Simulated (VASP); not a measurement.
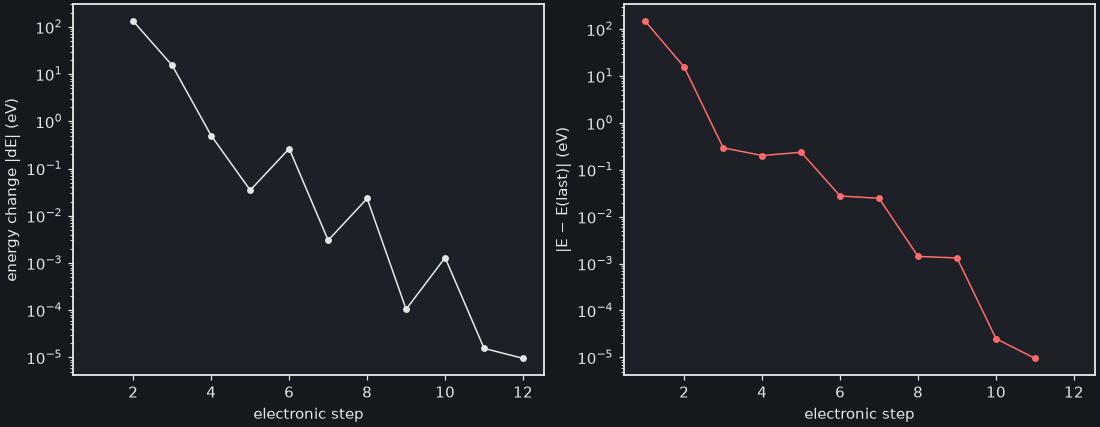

The plot shows the electronic steps of a calculation: energy change |dE|, distance of the free energy from its last value.

LiCl (4 atoms in the cell), run with VASP.

INCAR
```
ENCUT = 520.000000
SIGMA = 0.020000
GGA = PE
PREC = Accurate
IBRION = -1
ISIF = 2
ISMEAR = -1
NBANDS = 18
NSW = 0
LASPH = .TRUE.
LCHARG = .FALSE.
LWAVE = .FALSE.
LREAL = .FALSE.
IVDW = 11
EDIFF = 1e-05
NELM = 100
```

KPOINTS
```
KPOINTS created by Atomic Simulation Environment
0
Monkhorst-Pack
12 12 4
0 0 0
```

POSCAR
```
Li Cl
 1.0000000000000000
     4.0966042671729026    0.0000000000000000    0.0000000000000000
    -2.0483021335864513    3.5477633646234672    0.0000000000000000
     0.0000000000000000    0.0000000000000000    5.8376248046999999
 Li  Cl
   2   2
Cartesian
  2.0483021335864504  1.1825877882078224  5.2124703457749808
 -0.0000000000000001  2.3651755764156448  2.2936579434249809
  2.0483021335864504  1.1825877882078224  2.8142695983123240
 -0.0000000000000001  2.3651755764156448  5.7330820006623240
```

How did this run end?

Answer. The run converged; it took 12 steps. The energy change falls unevenly and jumps up by a factor of two or more 3 times on the way down. The jump at step 6 comes where the charge density, held fixed for the first 5 steps, starts to be updated.

Cost: the VASP run behind this (4 atoms in its input) took 89 s (wall time) on one MPI rank of Intel Xeon Platinum 8488C. The command was `mpirun -np 1 vasp_std`. The host was shared with other jobs, which can slow a run.
